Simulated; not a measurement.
# BaMoO₃: crystal structure

BaMoO₃ in the cubic space group Pm3̄m; a = 4.010 Å. The picture shows the structure after relaxing cell and atoms with PBEsol.

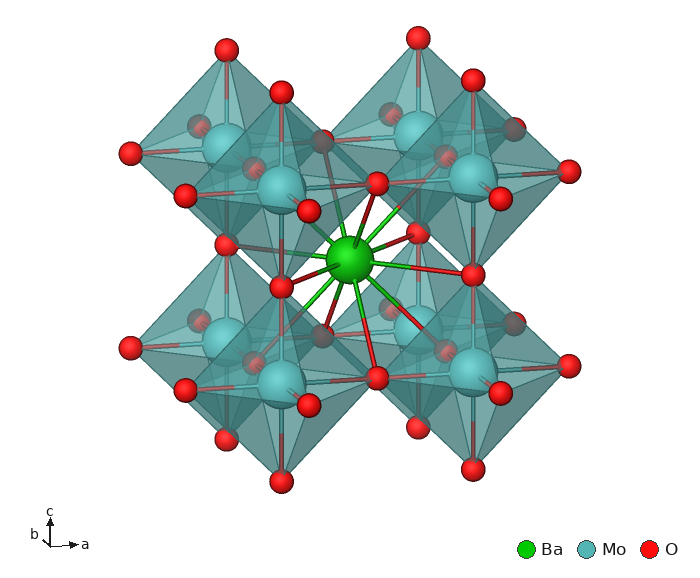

The Mo atoms sit inside the shaded polyhedra. Thin lines mark the conventional cell. Atoms beyond the cell are drawn where they complete the neighbours of those inside.

Each Ba has twelve O neighbours, 2.84 Å away, at the corners of a regular cuboctahedron. Around each Mo lie six O, at the corners of a regular octahedron, 2.00 Å away. The BaO₁₂ cuboctahedra share faces and corners with one another. The MoO₆ octahedra share corners with one another. Each O is bound to four Ba and two Mo. Taken together, the bonds run through the whole crystal in three dimensions.

The conventional cell holds 1 formula unit in 64.5 Å³, which makes a density of 7.24 g/cm³. The structure is taken as given: this run doesn't tell whether it is the form that the compound takes at room conditions.

Run time: 37 s on 1 thread of Arm Neoverse V2, shared host (cell relaxation, PBEsol, BaMoO3, 5 atoms, k-mesh 10×10×10, cutoff 420 eV).
